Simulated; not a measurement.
Single-point calculation, with input and output: Ge$_{2}$Sb$_{2}$Te$_{5}$ (charge +1)

System: Ge$_{2}$Sb$_{2}$Te$_{5}$ (P-3m1, 9 atoms in the cell, total charge +1).
Method: DFT PBE, scalar-relativistic, plane waves, PAW, no spin polarisation.

The structure derives from a Materials Project entry. Figures and captions count atoms from 1; the log counts them from 0 in places.

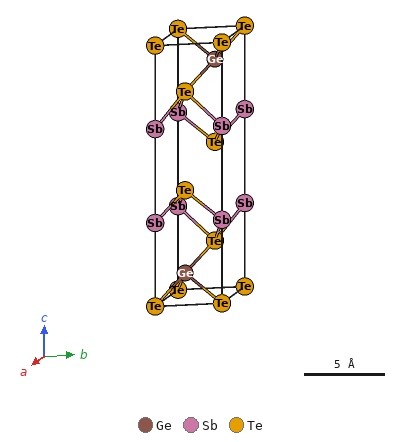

Figure 1. The structure as given in the input (ball-and-stick view of the cell of the calculation, seen slightly off an axis). Near neighbours in the crystal (not all of them lie inside the picture): Ge has 6 Te at 3.00 to 3.04 Å; Sb has 6 Te at 3.01 to 3.20 Å; Te has 6 Ge at 3.04 Å; Te has 3 Ge at 3.00 Å and 3 Sb at 3.20 Å; Te has 3 Sb at 3.01 Å.

**Input**
```yaml
crystal:
  lattice:
    - [4.2940644248, 0.0, 0.0]
    - [-2.1470322124, 3.7187688774, 0.0]
    - [0.0, 0.0, 17.101346]
  atoms:
    - { symbol: Ge, position: [0.33333333, 0.66666667, 0.897105] }
    - { symbol: Ge, position: [0.66666667, 0.33333333, 0.102895] }
    - { symbol: Sb, position: [0.0, 0.0, 0.679932] }
    - { symbol: Sb, position: [0.0, 0.0, 0.320068] }
    - { symbol: Te, position: [0.0, 0.0, 0.0] }
    - { symbol: Te, position: [0.66666667, 0.33333333, 0.798458] }
    - { symbol: Te, position: [0.33333333, 0.66666667, 0.201542] }
    - { symbol: Te, position: [0.33333333, 0.66666667, 0.580108] }
    - { symbol: Te, position: [0.66666667, 0.33333333, 0.419892] }
total_charge: 1.0
basis:
  ecutwfc: 500
  fft_grid_basis: typed
kpoints:
  mp_grid: { grid: [9, 9, 2] }
hamiltonian:
  xc: pbe
  pseudopotentials: { kind: paw }
scf:
  occupations: { method: gaussian, width: 0.05 }
output:
  forces: true
  stress: true
  eigenvalues: true
  bader: true
  write_density: true
  volumetric_format: npy
```

Hardware: 2 threads of Arm Neoverse N1, 98 GiB of memory available, shared host.

Run as:
```bash
dft run input.yaml --threads 2 --pin off --max-ram 4096MiB --backend cpu --events-out ev --progress --plain --runs-dir out
```

**What the program printed**
```
Engine: dft, aarch64-unknown-linux-gnu
Pseudopotentials: kind: paw
Pseudopotential: Ge, paw, valence charge 14, recommended cutoff 420 eV (normal), Ge.paw
Pseudopotential: Sb, paw, valence charge 15, recommended cutoff 420 eV (normal), Sb.paw
Pseudopotential: Te, paw, valence charge 16, recommended cutoff 420 eV (normal), Te.paw
Functional definition: PBE
  parameter kappa = 0.804
  parameter beta = 0.06672455060314922
  exchange = pbe_x(kappa = kappa, mu = beta*pi^2/3)
  correlation = pbe_c(beta = beta)
Crystal: 9 atoms, lattice volume = 273.085 Å³
Basis set: ecut = 500 eV, 6897 PW (Γ), exchange–correlation on 64×64×250 points (8 copies of the dense FFT grid, shifted against one another)
Bands: 83, of which v1, the nominal top of the filled ones, is band 69 counted from 1 (68 counted from 0)
Symmetry: 12 space group operations
Space group: P-3m1 (ITA 164), of the structure as read, at distance tolerance 6.5e-5 Å
k-points: 24 of 162
Non-local potential: Ge, projectors of the file, l = 0: 2, l = 1: 2, l = 2: 3, l = 3: 1
Non-local potential: Sb, projectors of the file, l = 0: 2, l = 1: 2, l = 2: 2, l = 3: 2
Non-local potential: Te, projectors of the file, l = 0: 2, l = 1: 2, l = 2: 2, l = 3: 2
PAW form: soft (Blöchl's): semilocal exchange-correlation on the pseudo side does not see the compensation charge
PAW one-centre angular grid: Ge, 590 points (default); XC on 64 Gauss nodes
PAW one-centre angular grid: Sb, 590 points (default); XC on 64 Gauss nodes
PAW one-centre angular grid: Te, 590 points (default); XC on 64 Gauss nodes
Initial density: superposition of atomic densities (neutral atoms scaled as one to the charged cell's electrons: chi_scale 0, normalization atom), corrected by the library's trained network
Initial wavefunctions: pseudopotential atomic-orbital guess
Functional: x = pbe(κ = 0.804, μ = 0.2195149727645171), c = pbe(β = 0.06672455060314922)
SCF iter   1: F=—  HF=-56469.164570 eV  |F-HF|=—  |Δ(HF+E_count)|=         —  Δρ=2.02e-2  dr2=7.58e0  ethr=1.77e-3  ⟨swp⟩=6.4  Hψ=7587  notcnv=0  defer=9
preconditioner: auto → LDOS  [metal: Δε(μ)=0.020 eV  Ē_g=8.206 eV  σ=0.050 eV  W_gap=0.22  n_scr=66 (ndim 8)  ℏωp=15.4 eV  f_vac=0.012  D(μ)=7.99/eV (n_scr^D=66)  β→1.0]
SCF iter   2: F=—  HF=-56468.567105 eV  |F-HF|=—  |Δ(HF+E_count)|=   5.97e-1  Δρ=1.07e-2  dr2=1.18e0  ethr=1.77e-3  ⟨swp⟩=3.0  Hψ=5611  notcnv=0  defer=187
SCF iter   3: F=—  HF=-56468.494977 eV  |F-HF|=—  |Δ(HF+E_count)|=   7.21e-2  Δρ=6.03e-3  dr2=5.24e-1  ethr=8.64e-4  ⟨swp⟩=2.1  Hψ=3015  notcnv=0  defer=187
SCF iter   4: F=—  HF=-56468.410403 eV  |F-HF|=—  |Δ(HF+E_count)|=   8.46e-2  Δρ=2.21e-3  dr2=4.46e-2  ethr=3.82e-4  ⟨swp⟩=2.1  Hψ=2773  notcnv=0  defer=187
SCF iter   5: F=—  HF=-56468.401663 eV  |F-HF|=—  |Δ(HF+E_count)|=   8.74e-3  Δρ=7.93e-4  dr2=9.94e-3  ethr=3.25e-5  ⟨swp⟩=2.2  Hψ=2693  notcnv=0  defer=184
SCF iter   6: F=—  HF=-56468.400683 eV  |F-HF|=—  |Δ(HF+E_count)|=   9.79e-4  Δρ=3.20e-4  dr2=5.58e-4  ethr=7.25e-6  ⟨swp⟩=1.7  Hψ=1882  notcnv=0  defer=184
SCF iter   7: F=—  HF=-56468.400635 eV  |F-HF|=—  |Δ(HF+E_count)|=   4.82e-5  Δρ=1.47e-4  dr2=8.13e-5  ethr=4.07e-7  ⟨swp⟩=2.0  Hψ=2608  notcnv=0  defer=184
SCF iter   8: F=—  HF=-56468.400615 eV  |F-HF|=—  |Δ(HF+E_count)|=   2.05e-5  Δρ=4.10e-5  dr2=1.97e-5  ethr=5.93e-8  ⟨swp⟩=2.0  Hψ=3448  notcnv=0  defer=184
SCF iter   9: F=—  HF=-56468.400613 eV  |F-HF|=—  |Δ(HF+E_count)|=   2.17e-6  Δρ=2.06e-5  dr2=4.02e-6  ethr=1.44e-8  ⟨swp⟩=2.0  Hψ=2185  notcnv=0  defer=184
SCF iter  10: F=—  HF=-56468.400612 eV  |F-HF|=—  |Δ(HF+E_count)|=   7.84e-7  Δρ=9.50e-6  dr2=8.76e-7  ethr=2.93e-9  ⟨swp⟩=2.0  Hψ=2849  notcnv=0  defer=184
SCF iter  11: F=-56468.400612 eV  HF=-56468.400612 eV  |F-HF|=6.97e-8  |Δ(HF+E_count)|=   1.65e-7  Δρ=3.41e-6  dr2=9.26e-8  ethr=7.30e-11  ⟨swp⟩=11.2  Hψ=11040  notcnv=0
SCF 1 converged in 11 iterations: F = -56468.400612 eV  dr2 = 9.26e-8
  greatest PAW one-centre occupation: 0.998 electrons in one spin orbital (limit 2), on the Ge atom at site 1 (counted from 0), in its partial waves of l = 2
```

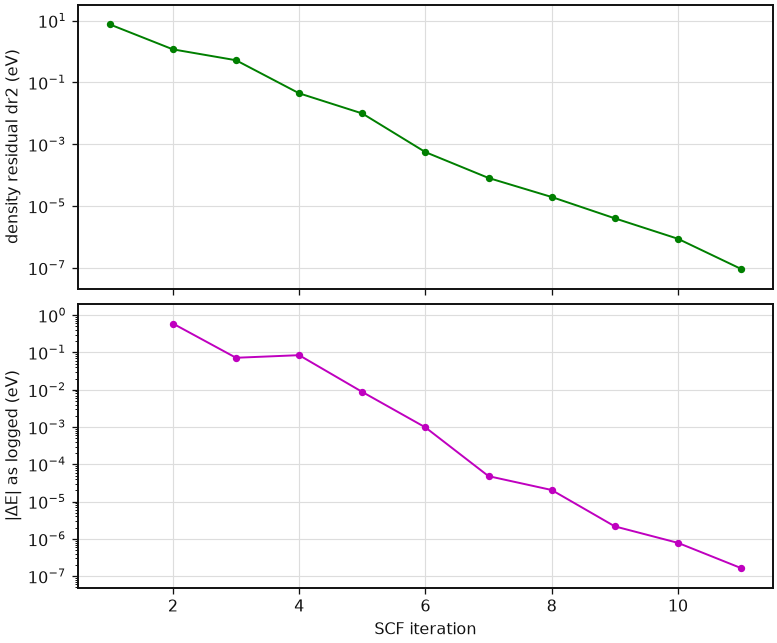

Figure 2. Convergence of the self-consistent field: density residual dr2 and size of the energy change against the SCF iteration. The residual falls at every step.

```
SCF converged after 11 iterations
Free energy (F): -56468.400612 eV
Harris-Foulkes:  -56468.400612 eV  (|F-HF|=6.97e-8)
Internal energy: -56468.391123 eV  (E = F + TS)
E sigma→0 (E₀):  -56468.395867 eV
Entropy (-TS):   -0.009488 eV (-1.054 meV/atom)
Fermi energy:    8.615205 eV
--- Per-component energies (eV) ---
  E_band       = -1954.201136
  E_kinetic    = 1516.607886
  E_local      = -14570.555280  (includes V_loc(G=0)·N_el)
  E_nonlocal   = -2.273631
  E_hartree    = 7710.217281
  E_xc         = -1036.573551
  E_vxc        = -824.887663  (∫ρ·V_xc dr)
  E_paw        = -36490.179473  (= ΣΔE_a)
  E_vpaw       = -3493.514665  (= ΣTr[D̂ρ^β])
  E_aug_tail   = -0.000154  (compensation charges beyond the density's cutoff)
  E_ewald      = -13595.634202
  E_smearing   = -0.009488  (= −TS)
  E_closure    = 0.000000  (closes the sum)
  E_deformation_potential = 13.992226  (in the stress; not in F)
  Σ components = -56468.400612   (vs F -56468.400612, Δ=0.00e0)
--- Forces (eV/Å), atoms counted from 1 ---
  atom   1  Ge     0.00000000     0.00000000     0.05261365
  atom   2  Ge     0.00000000    -0.00000000    -0.05261365
  atom   3  Sb     0.00000000     0.00000000    -0.04431532
  atom   4  Sb     0.00000000    -0.00000000     0.04431532
  atom   5  Te     0.00000000    -0.00000000     0.00000000
  atom   6  Te    -0.00000000    -0.00000000     0.15150979
  atom   7  Te     0.00000000     0.00000000    -0.15150979
  atom   8  Te     0.00000000    -0.00000000     0.00693345
  atom   9  Te    -0.00000000     0.00000000    -0.00693345
  max |Σ_I F_I| component: 2.31e-18 eV/Å
--- Stress (GPa, compression-positive) ---
       -0.728076      -0.000000      -0.000000
        0.000000      -0.728076      -0.000000
       -0.000000      -0.000000      -0.632699
  P = ⅓ Tr σ = -0.6963 GPa (-6.963 kbar)
--- Band table (eV; the first three rows and the last of 24) ---
  k-point 0: bands = ["-28.0508", "-28.0499", "-28.0499", "-28.0498", "-28.0446", "-28.0446", "-28.0360", "-28.0360", "-28.0356", "-28.0356", "-27.8199", "-27.8199", "-27.8170", "-27.8170", "-27.8170", "-27.8170", "-27.8053", "-27.8053", "-27.8053", "-27.8053", "-27.7235", "-27.7235", "-27.7202", "-27.7202", "-27.7192", "-20.5489", "-20.5488", "-20.5482", "-20.5482", "-20.5482", "-20.5482", "-20.5461", "-20.5461", "-20.5461", "-20.5461", "-15.8487", "-15.8487", "-15.8480", "-15.8480", "-15.8452", "-15.8450", "-15.8434", "-15.8434", "-15.8427", "-15.8427", "-3.9484", "-3.6737", "-3.3533", "-2.5763", "-2.2762", "0.5539", "0.6260", "2.2596", "3.2971", "6.5093", "7.1029", "7.1029", "7.2305", "7.2305", "7.2648", "7.5836", "7.5836", "7.6315", "7.6315", "7.9228", "7.9228", "8.0733", "8.3657", "9.1989", "9.5084", "9.5084", "9.5539", "10.1470", "10.1470", "10.2204", "10.7152", "10.7152", "10.8726", "11.9325", "11.9694", "11.9694", "14.1455", "14.1706"]
  k-point 1: bands = ["-28.0508", "-28.0499", "-28.0499", "-28.0498", "-28.0446", "-28.0446", "-28.0360", "-28.0360", "-28.0356", "-28.0356", "-27.8199", "-27.8199", "-27.8170", "-27.8170", "-27.8170", "-27.8170", "-27.8053", "-27.8053", "-27.8053", "-27.8053", "-27.7235", "-27.7235", "-27.7202", "-27.7202", "-27.7192", "-20.5489", "-20.5488", "-20.5482", "-20.5482", "-20.5482", "-20.5482", "-20.5461", "-20.5461", "-20.5461", "-20.5461", "-15.8487", "-15.8487", "-15.8480", "-15.8480", "-15.8452", "-15.8450", "-15.8434", "-15.8434", "-15.8427", "-15.8427", "-3.8997", "-3.7952", "-3.1422", "-2.8602", "-2.1007", "0.1768", "1.1777", "1.9361", "3.4440", "6.3781", "7.1052", "7.1052", "7.2272", "7.2272", "7.5306", "7.5306", "7.5585", "7.7595", "7.7595", "7.7816", "7.8379", "7.8379", "8.5095", "9.0644", "9.7267", "9.7267", "9.7989", "9.8045", "9.8045", "10.0119", "10.9225", "10.9225", "10.9355", "11.8812", "11.8812", "11.9362", "14.1058", "14.2475"]
  k-point 2: bands = ["-28.0510", "-28.0499", "-28.0498", "-28.0495", "-28.0447", "-28.0445", "-28.0360", "-28.0359", "-28.0355", "-28.0354", "-27.8198", "-27.8198", "-27.8171", "-27.8171", "-27.8170", "-27.8170", "-27.8053", "-27.8053", "-27.8051", "-27.8051", "-27.7235", "-27.7233", "-27.7203", "-27.7202", "-27.7191", "-20.5487", "-20.5487", "-20.5482", "-20.5482", "-20.5478", "-20.5478", "-20.5464", "-20.5464", "-20.5462", "-20.5462", "-15.8490", "-15.8486", "-15.8482", "-15.8479", "-15.8451", "-15.8449", "-15.8434", "-15.8432", "-15.8428", "-15.8426", "-3.8405", "-3.5680", "-3.2547", "-2.4985", "-2.2108", "0.5787", "0.6237", "2.0930", "3.0470", "5.9906", "6.3457", "6.4943", "6.7906", "6.8552", "6.8786", "7.0751", "7.3764", "7.5649", "7.6032", "8.0465", "8.0638", "8.1956", "8.4743", "8.8904", "9.7916", "9.8610", "9.9916", "10.0183", "10.3076", "10.6347", "11.0972", "11.1128", "11.3215", "12.0549", "12.0911", "12.3423", "13.6968", "14.0651"]
  k-point 23: bands = ["-28.0507", "-28.0505", "-28.0505", "-28.0464", "-28.0464", "-28.0439", "-28.0357", "-28.0349", "-28.0349", "-28.0344", "-27.8190", "-27.8190", "-27.8174", "-27.8174", "-27.8174", "-27.8174", "-27.8044", "-27.8044", "-27.8044", "-27.8043", "-27.7227", "-27.7227", "-27.7205", "-27.7205", "-27.7183", "-20.5493", "-20.5493", "-20.5482", "-20.5482", "-20.5464", "-20.5464", "-20.5457", "-20.5457", "-20.5454", "-20.5454", "-15.8503", "-15.8495", "-15.8495", "-15.8483", "-15.8439", "-15.8439", "-15.8426", "-15.8422", "-15.8422", "-15.8421", "-1.9719", "-1.9719", "-1.8453", "-1.8453", "-1.7097", "-0.4923", "-0.4587", "0.7771", "0.7771", "4.2038", "4.2038", "4.3226", "4.8661", "5.0260", "5.0260", "5.3951", "5.3951", "5.6728", "7.0980", "7.0980", "7.5024", "7.8526", "7.8526", "7.9396", "10.7528", "10.7528", "10.9303", "10.9303", "10.9878", "11.0296", "13.0494", "13.0494", "13.1805", "14.0770", "14.0770", "14.2481", "14.6602", "14.9620"]
--- Bader charges: 9 sites ---
  site symbol  charge [e]  shift [e]
     0     Ge      0.4869     0.0000
     1     Ge      0.4869     0.0000
     2     Sb      0.6106     0.0000
     3     Sb      0.6106     0.0000
     4     Te     -0.2843     0.0000
     5     Te     -0.3013     0.0000
     6     Te     -0.3013     0.0000
     7     Te     -0.1541     0.0000
     8     Te     -0.1541     0.0000
  estimated error of the sums over rays = 2.7e-4 e
```

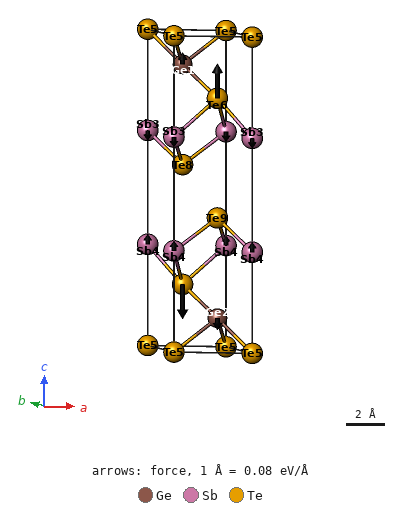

Figure 3. Forces on the atoms as black arrows (ball-and-stick view of the cell of the calculation, seen at an oblique angle; atoms are numbered from 1 in the order of the input); the smallest are left out. The largest act on Te6, Te7 (0.15 eV/Å); Ge1, Ge2 (0.05 eV/Å). The geometry is not a stationary point of this energy.

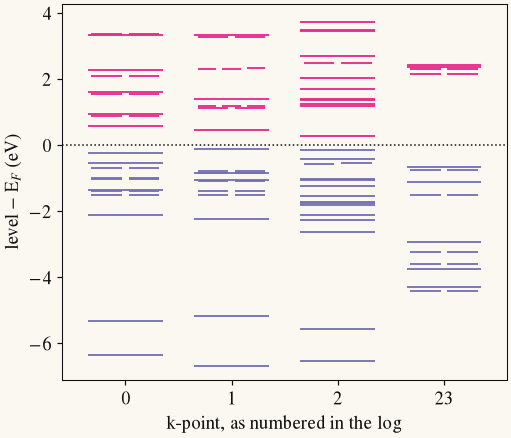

Figure 4. Kohn–Sham levels near the Fermi level (dotted) at the few k-points that the log prints; levels within 0.02 eV of each other stand side by side. The system is metallic on the full mesh.

**Results in brief**

```tsv
quantity	value
outcome	converged
space group (tolerance 0.01 Å)	P-3m1 (164)
electrons treated	137
free energy	−56468.4006 eV
Fermi energy	8.615 eV
gap on the k-point mesh	none (metallic)
pressure	−0.70 GPa
largest force (length of the vector)	0.152 eV/Å
wall time	86 s (CPU time 2.8 min)
peak memory	0.97 GiB
```
